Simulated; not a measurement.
The coordinates of a crystal:

```
Al
1.0
     4.04796    0.00000    0.00000
     0.00000    4.04796    0.00000
     0.00000    0.00000    4.04796
Al
4
Direct
  0.00000 0.00000 0.00000
  0.00000 0.50000 0.50000
  0.50000 0.00000 0.50000
  0.50000 0.50000 0.00000
```

Q: What would you see if this were drawn?

A: The element is aluminium. The atoms follow space group Fm-3m (No. 225); the Bravais lattice is face-centred cubic. It belongs to the family called face-centred cubic (Cu type). The cell holds four atoms. Each Al atom is coordinated by twelve Al in a cuboctahedral arrangement at 2.86 Å. The bonds build a three-dimensional framework.

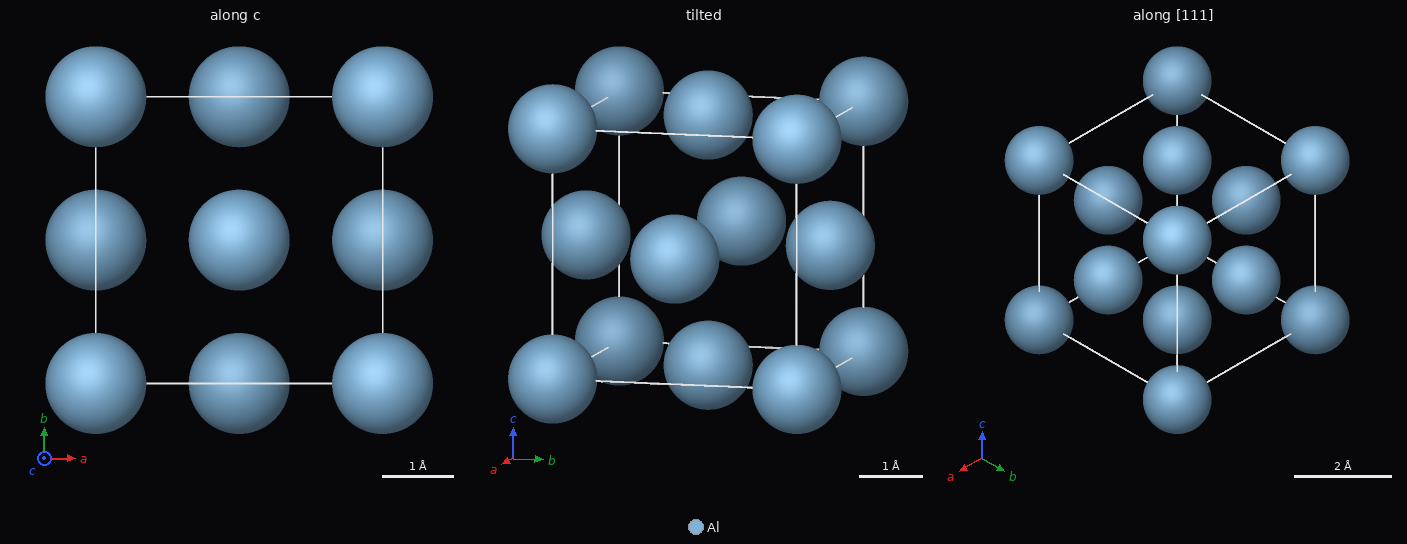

This spheres-only model is shown along the c axis, slightly off an axis and along [111]. The conventional unit cell is drawn as a box. Colours: aluminium light blue.

Its origin is a structure as deposited in the Crystallography Open Database. Earlier steps of the study may have refined or changed the cell and positions. It went into a calculation with the program.

The PBEsol single point behind this (16 atoms in its input) needed 3.2 s of wall time on 4 threads (processor not recorded). Command: `dft run input.yaml --threads 4 --pin off --max-ram 5120MiB --backend cpu --events-out ev --progress --plain --runs-dir out`. The program was a development build.
